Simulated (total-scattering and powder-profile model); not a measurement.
# Lines and peaks in the powder pattern of MgNiGe

MgNiGe (space group Pnma, No. 62), with a = 6.474 Å, b = 4.072 Å and c = 6.943 Å. The scan is simulated, not measured: kinematic lines for Cu Kα₁ and Kα₂ radiation, an instrument's peak width, crystallites of 25 nm and a microstrain of 0.1 %, a background and counting noise; each point is the mean of four steps.

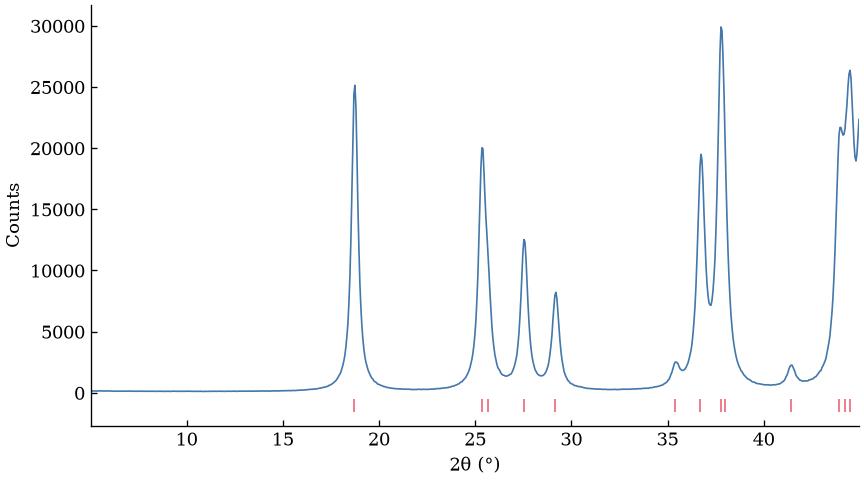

The ticks mark the lines that reach 0.4 % of the strongest. Of the 13 that reach 3 % of the strongest, ten form maxima of their own and three merge with neighbours. The highest peak, at 37.80°, is (211) with d = 2.380 Å. Kα₂ sets a second peak of half the height beside each line, 0.12° higher for (212) at 44.2°, where a line is 0.46° wide, so that the two merge.
